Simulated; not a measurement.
**C2H5NO: a spread of methods and bases**

How do the results and run time of C2H5NO respond when the settings are drawn wide?

Computed with an electronic-structure code, Gaussian basis. Level: the settings change from run to run.

### 1 The molecule

The geometry comes from an earlier relaxation with PBE0-D4 in a triple-zeta def2 set; it is a stationary point, not always the lowest conformer.

SMILES `COC=N`, 9 atoms, charge 0, spin multiplicity 1.

Atoms are counted from 1 here; the program's logs count them from 0.

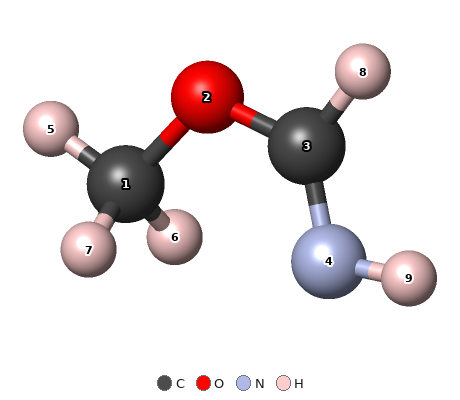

The structure; carbon dark grey, oxygen red, nitrogen light blue, hydrogen pink; atoms are numbered from 1 in the order of the file.

### 2 CAM-B3LYP/x2c-TZVPPall

This run has multiplicity 3, atoms shaken by 0.08 Å.

Input file in.yaml:

```yaml
crystal:
  periodic: [false, false, false]
  atoms:
    - {symbol: C, position_ang: [0.314510, 0.775681, -0.811567]}
    - {symbol: O, position_ang: [0.142462, -0.543719, -0.739670]}
    - {symbol: C, position_ang: [-0.274495, -0.946379, 0.512806]}
    - {symbol: N, position_ang: [-0.264522, -0.208903, 1.406846]}
    - {symbol: H, position_ang: [0.376549, 1.149447, -1.863791]}
    - {symbol: H, position_ang: [-0.533713, 1.584290, -0.498559]}
    - {symbol: H, position_ang: [1.029428, 1.115587, -0.243136]}
    - {symbol: H, position_ang: [-0.226009, -2.058522, 0.353249]}
    - {symbol: H, position_ang: [-0.438274, -0.730027, 2.256821]}
basis:
  gaussian: {orbitals: x2c-TZVPPall}
magnetization: {spin_polarized: true, initial_magnetization: 2}
hamiltonian: {xc: {name: CAM-B3LYP}}
```

Run with:

```console
> dft run in.yaml --threads 2 --pin off --events-out ev --progress --plain --max-ram 4352MiB
```

Output:

```text
Functional definition: CAM-B3LYP
  name "CAM-B3LYP"
  cite "Yanai, Tew & Handy, Chem. Phys. Lett. 393, 51 (2004) doi:10.1016/j.cplett.2004.06.011"
  cite "Iikura, Tsuneda, Yanai & Hirao, J. Chem. Phys. 115, 3540 (2001) doi:10.1063/1.1383587"
  cite "Becke, Phys. Rev. A 38, 3098 (1988) doi:10.1103/PhysRevA.38.3098"
  cite "Lee, Yang & Parr, Phys. Rev. B 37, 785 (1988) doi:10.1103/PhysRevB.37.785"
  cite "Vosko, Wilk & Nusair, Can. J. Phys. 58, 1200 (1980) doi:10.1139/p80-159"
  parameter alpha = 0.19
  parameter beta = 0.46
  parameter omega = 0.33/bohr
  parameter ac = 0.81
  # Exact exchange under (alpha + beta erf(omega r))/r, Becke's under what is left of 1/r.
  exchange = (1 - alpha - beta)*b88_x + beta*b88_x_sr(omega) + alpha*exact_x + beta*exact_x_lr(omega)
  correlation = (1 - ac)*vwn5_c + ac*lyp_c
961 factors; their error is unknown
252 factors; integrals over basis functions are off by at most 1.2e-5 eV
mean field evaluation 1: about -5678.2478 eV, gradient 4.5e1 eV
mean field evaluation 2: about -5660.6078 eV, gradient 6.8e1 eV
mean field evaluation 4: about -5686.7783 eV, gradient 5.5e0 eV
mean field evaluation 8: about -5687.1525 eV, gradient 4.9e-1 eV
mean field evaluation 16: about -5687.1623 eV, gradient 5.2e-2 eV
mean field evaluation 32: about -5687.1643 eV, gradient 5.8e-5 eV
mean field -5687.16432708 eV, -208.9994341216 hartree, gradient 1.1e-5 eV, S^2 2.007599; 2 other end points of the search recorded, 0 dependent functions left out
reference -5687.16444245 eV, -208.9994383616 hartree; 17, 15 occupied and 177, 179 virtual orbitals, 961 factors
Total energy: -5687.16444245 eV, -208.9994383616 hartree
Relativity: scalar
```

Wall time 15 s (2 threads of Arm Neoverse V1, shared host); peak memory 0.64 GiB.

⟨S²⟩ 2.008.

### 3 BHLYP/def2-SVPD

This run has density fitting with def2-universal-jkfit.

Input file in.yaml:

```yaml
crystal:
  periodic: [false, false, false]
  atoms:
    - {symbol: C, position_ang: [0.218197, 0.895211, -0.902799]}
    - {symbol: O, position_ang: [0.065396, -0.515332, -0.809160]}
    - {symbol: C, position_ang: [-0.143453, -0.992629, 0.415714]}
    - {symbol: N, position_ang: [-0.206181, -0.264319, 1.442781]}
    - {symbol: H, position_ang: [0.377702, 1.106673, -1.958026]}
    - {symbol: H, position_ang: [-0.676353, 1.403419, -0.538340]}
    - {symbol: H, position_ang: [1.070954, 1.229393, -0.309113]}
    - {symbol: H, position_ang: [-0.246264, -2.079780, 0.372694]}
    - {symbol: H, position_ang: [-0.371396, -0.828939, 2.269148]}
basis:
  gaussian: {orbitals: def2-SVPD, fitting: {mean_field: def2-universal-jkfit}}
hamiltonian: {xc: {name: BHLYP}}
output: {forces: true}
```

The command is unchanged.

Output, shortened:

```text
Functional definition: BHLYP
  name "BHLYP"
  cite "Becke, J. Chem. Phys. 98, 1372 (1993) doi:10.1063/1.464304"
  cite "Becke, Phys. Rev. A 38, 3098 (1988) doi:10.1103/PhysRevA.38.3098"
  cite "Lee, Yang & Parr, Phys. Rev. B 37, 785 (1988) doi:10.1103/PhysRevB.37.785"
[...]
394 factors; integrals over basis functions are off by at most 2.4e-1 eV
[...]
mean field -5684.76796732 eV, -208.9113695249 hartree, gradient 1.8e-5 eV, S^2 0.000000; 0 other end points of the search recorded, 0 dependent functions left out
[...]
reference -5684.76812530 eV, -208.9113753307 hartree; 16, 16 occupied and 107, 107 virtual orbitals, 394 factors
Total energy: -5684.76812530 eV, -208.9113753307 hartree
Atom 0 at     0.218197     0.895211    -0.902799 Å, force     0.008552    -0.128434    -0.163150 eV/Å
Atom 1 at     0.065396    -0.515332    -0.809160 Å, force    -0.025752     0.323404     0.443094 eV/Å
Atom 2 at    -0.143453    -0.992629     0.415714 Å, force     0.033189     0.169072    -0.133321 eV/Å
Atom 3 at    -0.206181    -0.264319     1.442781 Å, force    -0.044273    -0.547517    -0.076492 eV/Å
Atom 4 at     0.377702     1.106673    -1.958026 Å, force    -0.006486     0.009476     0.057321 eV/Å
Atom 5 at    -0.676353     1.403419    -0.538340 Å, force     0.035944    -0.062515    -0.023124 eV/Å
Atom 6 at     1.070954     1.229393    -0.309113 Å, force    -0.040312    -0.055106    -0.032978 eV/Å
Atom 7 at    -0.246264    -2.079780     0.372694 Å, force    -0.007588     0.081047     0.122304 eV/Å
Atom 8 at    -0.371396    -0.828939     2.269148 Å, force     0.046727     0.210573    -0.193655 eV/Å
Dipole moment:    -0.010998    -0.150630    -0.030969 e Å
```

Run time: 1.5 s. Hardware: 2 threads of Arm Neoverse V1, shared host.

Largest force 0.555 eV/Å, dipole 0.74 D.

### 4 rPW86-PBE/def2-mTZVP

This run has multiplicity 3, a point charge of 1.00 e beside it.

in.yaml: that of step 3 with these lines changed.

```diff
@@ -13,4 +13,5 @@
 basis:
-  gaussian: {orbitals: def2-SVPD, fitting: {mean_field: def2-universal-jkfit}}
-hamiltonian: {xc: {name: BHLYP}}
+  gaussian: {orbitals: def2-mTZVP, point_charges: [{charge: 1.00, position_ang: [3.734, -0.487, -0.968]}]}
+magnetization: {spin_polarized: true, initial_magnetization: 2}
+hamiltonian: {xc: {name: rPW86-PBE}}
 output: {forces: true}
```

Launched as before.

Output, shortened:

```text
Functional definition: rPW86-PBE
  name "rPW86-PBE"
  cite "Murray, Lee & Langreth, J. Chem. Theory Comput. 5, 2754 (2009) doi:10.1021/ct900365q"
  cite "Perdew, Burke & Ernzerhof, Phys. Rev. Lett. 77, 3865 (1996) doi:10.1103/PhysRevLett.77.3865"
  parent pbe
[...]
878 factors; their error is unknown
[...]
mean field -5700.54708246 eV, -209.4912413107 hartree, gradient 1.4e-5 eV, S^2 2.004754; 5 other end points of the search recorded, 0 dependent functions left out
[...]
reference -5700.54718019 eV, -209.4912449024 hartree; 17, 15 occupied and 79, 81 virtual orbitals, 878 factors
Total energy: -5700.54718019 eV, -209.4912449024 hartree
Atom 0 at     0.218197     0.895211    -0.902799 Å, force    -0.223349     0.660464    -0.580893 eV/Å
Atom 1 at     0.065396    -0.515332    -0.809160 Å, force     0.267958     1.059306    -2.001651 eV/Å
Atom 2 at    -0.143453    -0.992629     0.415714 Å, force     0.594987    -8.702552    -5.946905 eV/Å
Atom 3 at    -0.206181    -0.264319     1.442781 Å, force    -0.284449     6.405696     7.960598 eV/Å
Atom 4 at     0.377702     1.106673    -1.958026 Å, force    -0.057143     0.118855    -0.157236 eV/Å
Atom 5 at    -0.676353     1.403419    -0.538340 Å, force     0.046067     0.197422    -0.035160 eV/Å
Atom 6 at     1.070954     1.229393    -0.309113 Å, force     0.255268     0.199160     0.222839 eV/Å
Atom 7 at    -0.246264    -2.079780     0.372694 Å, force    -0.088072     0.071042    -0.025076 eV/Å
Atom 8 at    -0.371396    -0.828939     2.269148 Å, force    -0.328535     0.050388     0.496633 eV/Å
Dipole moment:    -0.308101     0.082879     0.070912 e Å
```

It took 9.5 s on 2 threads of Arm Neoverse V1, shared host.

Largest force 10.557 eV/Å, dipole 1.57 D, ⟨S²⟩ 2.005.

### 5 r2SCAN50/ANO-RCC-VTZP

Options: a point charge of 2.00 e beside it, relativity set to scalar, high accuracy.

in.yaml: that of step 4 with these lines changed.

```diff
@@ -13,5 +13,5 @@
 basis:
-  gaussian: {orbitals: def2-mTZVP, point_charges: [{charge: 1.00, position_ang: [3.734, -0.487, -0.968]}]}
-magnetization: {spin_polarized: true, initial_magnetization: 2}
-hamiltonian: {xc: {name: rPW86-PBE}}
+  gaussian: {orbitals: ANO-RCC-VTZP, point_charges: [{charge: 2.00, position_ang: [4.998, -0.933, -0.521]}]}
+hamiltonian: {xc: {name: r2SCAN50}, pseudopotentials: {relativity: scalar}}
+accuracy: high
 output: {forces: true}
```

The command is unchanged.

Output, shortened:

```text
Functional definition: r2SCAN50
  name "r2SCAN50"
  cite "Bursch, Neugebauer, Ehlert & Grimme, J. Chem. Phys. 156, 134105 (2022) doi:10.1063/5.0086040"
  cite "Furness, Kaplan, Ning, Perdew & Sun, J. Phys. Chem. Lett. 11, 8208 (2020) doi:10.1021/acs.jpclett.0c02405"
  cite "Furness, Kaplan, Ning, Perdew & Sun, J. Phys. Chem. Lett. 11, 9248 (2020) doi:10.1021/acs.jpclett.0c03077"
  parent r2scan
[...]
3702 factors; integrals over basis functions are off by at most 3.0e-9 eV
[...]
mean field -5693.08594956 eV, -209.2170497340 hartree, gradient 4.6e-8 eV, S^2 0.000000; 0 other end points of the search recorded, 0 dependent functions left out
[...]
reference -5693.08595090 eV, -209.2170497832 hartree; 16, 16 occupied and 174, 174 virtual orbitals, 3702 factors
Total energy: -5693.08595090 eV, -209.2170497832 hartree
Relativity: scalar
Atom 0 at     0.218197     0.895211    -0.902799 Å, force    -0.263316    -0.146985    -0.168150 eV/Å
Atom 1 at     0.065396    -0.515332    -0.809160 Å, force     0.378577     0.355995     0.355019 eV/Å
Atom 2 at    -0.143453    -0.992629     0.415714 Å, force    -0.210918     0.258440     0.601796 eV/Å
Atom 3 at    -0.206181    -0.264319     1.442781 Å, force     0.342789    -0.924892    -0.668688 eV/Å
Atom 4 at     0.377702     1.106673    -1.958026 Å, force    -0.131234    -0.042424     0.328132 eV/Å
Atom 5 at    -0.676353     1.403419    -0.538340 Å, force     0.393095    -0.162560    -0.124064 eV/Å
Atom 6 at     1.070954     1.229393    -0.309113 Å, force    -0.229018    -0.036088    -0.026687 eV/Å
Atom 7 at    -0.246264    -2.079780     0.372694 Å, force    -0.090981     0.374300     0.055668 eV/Å
Atom 8 at    -0.371396    -0.828939     2.269148 Å, force    -0.036395     0.289372    -0.368425 eV/Å
Dipole moment:    -0.295726    -0.108092     0.020517 e Å
```

It took 3.8 min on 2 threads of Arm Neoverse V1, shared host; peak memory 1.3 GiB.

Largest force 1.192 eV/Å, dipole 1.52 D.

### 6 wB97M-V/cc-pVTZ

Set apart from the defaults: high accuracy.

in.yaml: that of step 5 with these lines changed.

```diff
@@ -13,4 +13,4 @@
 basis:
-  gaussian: {orbitals: ANO-RCC-VTZP, point_charges: [{charge: 2.00, position_ang: [4.998, -0.933, -0.521]}]}
-hamiltonian: {xc: {name: r2SCAN50}, pseudopotentials: {relativity: scalar}}
+  gaussian: {orbitals: cc-pVTZ}
+hamiltonian: {xc: {name: wB97M-V}}
 accuracy: high
```

Launched as before.

Output, shortened:

```text
Functional definition: wB97M-V
  name "wB97M-V"
  cite "Mardirossian & Head-Gordon, J. Chem. Phys. 144, 214110 (2016) doi:10.1063/1.4952647"
  cite "Becke, J. Chem. Phys. 107, 8554 (1997) doi:10.1063/1.475007"
  cite "Vydrov & Van Voorhis, J. Chem. Phys. 133, 244103 (2010) doi:10.1063/1.3521275"
  # Of w^i u^j: cxij and so on, Table III.
[...]
  gx(w, u) = 1 - cx + cx01*u + cx10*w
  gss(w, u) = css00 + css04*u^4 + css10*w + css20*w^2 + css43*w^4*u^3
  gos(w, u) = cos00 + cos10*w + (cos20 + cos21*u)*w^2 + (cos60 + cos61*u)*w^6
[...]
      + integral(e_c_pw_mod_opposite_spin*gos(b97_w_opposite, b97_u_opposite)) + vv10(b, c)
3454 factors; integrals over basis functions are off by at most 4.0e-9 eV
376 factors; integrals over basis functions are off by at most 2.1e-9 eV
[...]
Total energy: -5691.79393493 eV, -209.1695690721 hartree
Atom 0 at     0.218197     0.895211    -0.902799 Å, force     0.028060     0.278848    -0.003014 eV/Å
Atom 1 at     0.065396    -0.515332    -0.809160 Å, force     0.024866    -0.112673    -0.271340 eV/Å
Atom 2 at    -0.143453    -0.992629     0.415714 Å, force    -0.058860    -0.244945     0.253107 eV/Å
Atom 3 at    -0.206181    -0.264319     1.442781 Å, force     0.001021     0.045493     0.028357 eV/Å
Atom 4 at     0.377702     1.106673    -1.958026 Å, force    -0.014291    -0.010388     0.101707 eV/Å
Atom 5 at    -0.676353     1.403419    -0.538340 Å, force     0.082480    -0.038770    -0.032049 eV/Å
Atom 6 at     1.070954     1.229393    -0.309113 Å, force    -0.077524    -0.023015    -0.052936 eV/Å
Atom 7 at    -0.246264    -2.079780     0.372694 Å, force     0.008778     0.116544     0.024646 eV/Å
Atom 8 at    -0.371396    -0.828939     2.269148 Å, force     0.005469    -0.011095    -0.048478 eV/Å
Dipole moment:    -0.010129    -0.150176    -0.037206 e Å
```

It took 57 s on 2 threads of Arm Neoverse V1, shared host; peak memory 1.2 GiB.

Largest force 0.357 eV/Å, dipole 0.74 D.

### 7 rPW86-PBE/def2-TZVP

Set apart from the defaults: rVV10 dispersion.

in.yaml: that of step 6 with these lines changed.

```diff
@@ -13,5 +13,3 @@
 basis:
-  gaussian: {orbitals: cc-pVTZ}
-hamiltonian: {xc: {name: wB97M-V}}
-accuracy: high
-output: {forces: true}
+  gaussian: {orbitals: def2-TZVP}
+hamiltonian: {xc: {name: rPW86-PBE}, dispersion: rvv10}
```

Same command.

Output, shortened:

```text
Functional definition: rPW86-PBE+rVV10
  name "rPW86-PBE+rVV10"
  cite "Murray, Lee & Langreth, J. Chem. Theory Comput. 5, 2754 (2009) doi:10.1021/ct900365q"
  cite "Perdew, Burke & Ernzerhof, Phys. Rev. Lett. 77, 3865 (1996) doi:10.1103/PhysRevLett.77.3865"
  cite "Vydrov & Van Voorhis, J. Chem. Phys. 133, 244103 (2010) doi:10.1063/1.3521275"
  cite "Sabatini, Gorni & de Gironcoli, Phys. Rev. B 87, 041108(R) (2013) doi:10.1103/PhysRevB.87.041108"
  parent "pbe"
[...]
886 factors; their error is unknown
[...]
mean field -5702.86810697 eV, -209.5765373884 hartree, gradient 5.8e-5 eV, S^2 0.000000; 0 other end points of the search recorded, 0 dependent functions left out
reference -5702.86820242 eV, -209.5765408959 hartree; 16, 16 occupied and 138, 138 virtual orbitals, 886 factors
Total energy: -5702.86820242 eV, -209.5765408959 hartree
```

It took 6 s on 2 threads of Arm Neoverse V1, shared host.

### 8 RPBE/pcseg-2

in.yaml: that of step 7 with these lines changed.

```diff
@@ -13,3 +13,4 @@
 basis:
-  gaussian: {orbitals: def2-TZVP}
-hamiltonian: {xc: {name: rPW86-PBE}, dispersion: rvv10}
+  gaussian: {orbitals: pcseg-2}
+hamiltonian: {xc: {name: RPBE}}
+output: {forces: true}
```

The command is unchanged.

Output, shortened:

```text
Functional definition: RPBE
  name "RPBE"
  cite "Hammer, Hansen & Nørskov, Phys. Rev. B 59, 7413 (1999) doi:10.1103/PhysRevB.59.7413"
  cite "Perdew, Burke & Ernzerhof, Phys. Rev. Lett. 77, 3865 (1996) doi:10.1103/PhysRevLett.77.3865"
[...]
886 factors; their error is unknown
[...]
mean field -5694.37727802 eV, -209.2645051796 hartree, gradient 3.2e-5 eV, S^2 0.000000; 0 other end points of the search recorded, 0 dependent functions left out
[...]
reference -5694.37732361 eV, -209.2645068550 hartree; 16, 16 occupied and 174, 174 virtual orbitals, 886 factors
Total energy: -5694.37732361 eV, -209.2645068550 hartree
Atom 0 at     0.218197     0.895211    -0.902799 Å, force     0.070291     0.560226    -0.111018 eV/Å
Atom 1 at     0.065396    -0.515332    -0.809160 Å, force     0.070824    -0.458609    -0.882092 eV/Å
Atom 2 at    -0.143453    -0.992629     0.415714 Å, force    -0.075620    -0.827514    -0.058992 eV/Å
Atom 3 at    -0.206181    -0.264319     1.442781 Å, force    -0.024194     0.858345     0.834769 eV/Å
Atom 4 at     0.377702     1.106673    -1.958026 Å, force     0.038454     0.063794    -0.243920 eV/Å
Atom 5 at    -0.676353     1.403419    -0.538340 Å, force    -0.194046     0.155879     0.066228 eV/Å
Atom 6 at     1.070954     1.229393    -0.309113 Å, force     0.197077     0.116739     0.117627 eV/Å
Atom 7 at    -0.246264    -2.079780     0.372694 Å, force    -0.021607    -0.285739    -0.049577 eV/Å
Atom 8 at    -0.371396    -0.828939     2.269148 Å, force    -0.061179    -0.183121     0.326976 eV/Å
Dipole moment:    -0.006143    -0.133143    -0.054600 e Å
```

Wall time 2.4 s (2 threads of Arm Neoverse V1, shared host).

Largest force 1.198 eV/Å, dipole 0.69 D.

### 9 PBE/def2-TZVPP

Options: charge -1, multiplicity 2, D3(BJ) with three-body dispersion.

in.yaml: that of step 8 with these lines changed.

```diff
@@ -13,4 +13,6 @@
 basis:
-  gaussian: {orbitals: pcseg-2}
-hamiltonian: {xc: {name: RPBE}}
+  gaussian: {orbitals: def2-TZVPP}
+total_charge: -1
+magnetization: {spin_polarized: true, initial_magnetization: 1}
+hamiltonian: {xc: {name: PBE}, dispersion: d3bjatm}
 output: {forces: true}
```

Launched as before.

Output, shortened:

```text
Functional definition: PBE
  name "PBE"
  cite "Perdew, Burke & Ernzerhof, Phys. Rev. Lett. 77, 3865 (1996) doi:10.1103/PhysRevLett.77.3865"
  parent pbe
[...]
961 factors; their error is unknown
[...]
mean field -5684.93933772 eV, -208.9176672710 hartree, gradient 1.1e-5 eV, S^2 0.751144; 8 other end points of the search recorded, 0 dependent functions left out
[...]
reference -5684.93938179 eV, -208.9176688905 hartree; 17, 16 occupied and 177, 178 virtual orbitals, 961 factors
Total energy: -5685.07610908 eV, -208.9226935258 hartree
Atom 0 at     0.218197     0.895211    -0.902799 Å, force    -0.217331    -0.431227     0.194191 eV/Å
Atom 1 at     0.065396    -0.515332    -0.809160 Å, force    -0.394388     0.227933    -1.816047 eV/Å
Atom 2 at    -0.143453    -0.992629     0.415714 Å, force     0.369489    -1.459823    -0.227885 eV/Å
Atom 3 at    -0.206181    -0.264319     1.442781 Å, force     0.057545     2.012458     0.989477 eV/Å
Atom 4 at     0.377702     1.106673    -1.958026 Å, force     0.114636     0.197441    -0.738366 eV/Å
Atom 5 at    -0.676353     1.403419    -0.538340 Å, force    -0.235779     0.286242     0.123583 eV/Å
Atom 6 at     1.070954     1.229393    -0.309113 Å, force     0.711132     0.470971     0.342810 eV/Å
Atom 7 at    -0.246264    -2.079780     0.372694 Å, force     0.088325    -0.499724     0.087591 eV/Å
Atom 8 at    -0.371396    -0.828939     2.269148 Å, force    -0.493629    -0.804271     1.044646 eV/Å
Dipole moment:    -0.045370    -0.049870    -0.638822 e Å
```

It took 18 s on 2 threads of Arm Neoverse V1, shared host; peak memory 0.46 GiB.

Largest force 2.243 eV/Å, ⟨S²⟩ 0.751.

### 10 RPBE/6-31++G**

Set apart from the defaults: D4 dispersion.

in.yaml: that of step 9 with these lines changed.

```diff
@@ -13,6 +13,3 @@
 basis:
-  gaussian: {orbitals: def2-TZVPP}
-total_charge: -1
-magnetization: {spin_polarized: true, initial_magnetization: 1}
-hamiltonian: {xc: {name: PBE}, dispersion: d3bjatm}
-output: {forces: true}
+  gaussian: {orbitals: "6-31++G**"}
+hamiltonian: {xc: {name: RPBE}, dispersion: d4}
```

The command is unchanged.

Output:

```text
Functional definition: RPBE
  name "RPBE"
  cite "Hammer, Hansen & Nørskov, Phys. Rev. B 59, 7413 (1999) doi:10.1103/PhysRevB.59.7413"
  cite "Perdew, Burke & Ernzerhof, Phys. Rev. Lett. 77, 3865 (1996) doi:10.1103/PhysRevLett.77.3865"
  parameter kappa = 0.804
  parameter beta = 0.06672455060314922
  exchange = rpbe_x(kappa = kappa, mu = beta*pi^2/3)
  correlation = pbe_c(beta = beta)
1052 factors; their error is unknown
mean field evaluation 1: about -5681.4736 eV, gradient 7.0e1 eV
mean field evaluation 2: about -5641.6742 eV, gradient 1.3e2 eV
mean field evaluation 4: about -5691.6985 eV, gradient 2.0e1 eV
mean field evaluation 8: about -5692.5071 eV, gradient 1.9e-1 eV
mean field evaluation 16: about -5692.4502 eV, gradient 3.2e-4 eV
mean field -5692.45022583 eV, -209.1936873179 hartree, gradient 1.1e-5 eV, S^2 0.000000; 0 other end points of the search recorded, 0 dependent functions left out
reference -5692.45030050 eV, -209.1936900621 hartree; 16, 16 occupied and 90, 90 virtual orbitals, 1052 factors
Total energy: -5693.00075243 eV, -209.2139187973 hartree
```

It took 1.4 s on 2 threads of Arm Neoverse V1, shared host.

### 11 The runs in one table

| level | charge | multiplicity | geometry | functions | energy (eV) | time |
| --- | --- | --- | --- | --- | --- | --- |
| CAM-B3LYP/x2c-TZVPPall | 0 | 3 | shaken | 194 | -5687.164 | 15 s |
| BHLYP/def2-SVPD | 0 | 1 | relaxed | 123 | -5684.768 | 1.5 s |
| rPW86-PBE/def2-mTZVP | 0 | 3 | relaxed, point charge | 96 | -5700.547 | 9.5 s |
| r2SCAN50/ANO-RCC-VTZP | 0 | 1 | relaxed, point charge | 190 | -5693.086 | 3.8 min |
| wB97M-V/cc-pVTZ | 0 | 1 | relaxed | 190 | -5691.794 | 57 s |
| rPW86-PBE/def2-TZVP | 0 | 1 | relaxed | 154 | -5702.868 | 6 s |
| RPBE/pcseg-2 | 0 | 1 | relaxed | 190 | -5694.377 | 2.4 s |
| PBE/def2-TZVPP | -1 | 2 | relaxed | 194 | -5685.076 | 18 s |
| RPBE/6-31++G** | 0 | 1 | relaxed | 106 | -5693.001 | 1.4 s |

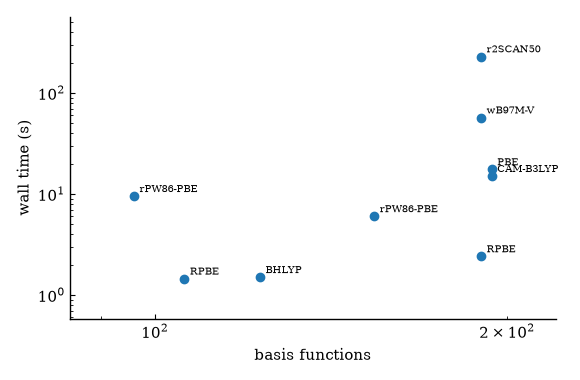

Wall time against the number of basis functions (shared host).

### 12 Results

| quantity | value |
| --- | --- |
| runs | 9 |
| quickest | RPBE/6-31++G**, 1.4 s |
| slowest | r2SCAN50/ANO-RCC-VTZP, 3.8 min |
| spread of total energies, same state and geometry | 18.1 eV |
| dipole, same state and geometry | 0.69 to 0.74 D |

In words: r2SCAN50/ANO-RCC-VTZP took 158 times as long as RPBE/6-31++G**. The jobs differ in tasks and options as well as level. Total energies at one charge and spin differ by 18 eV between levels, so only differences within one level mean anything. At the PBE0-D4/def2-TZVP geometry and in the same state, runs without warnings or point charges leave forces up to 1.20 eV/Å (RPBE/pcseg-2). At that geometry and state the dipole changes by 8 % between the lowest and highest value.
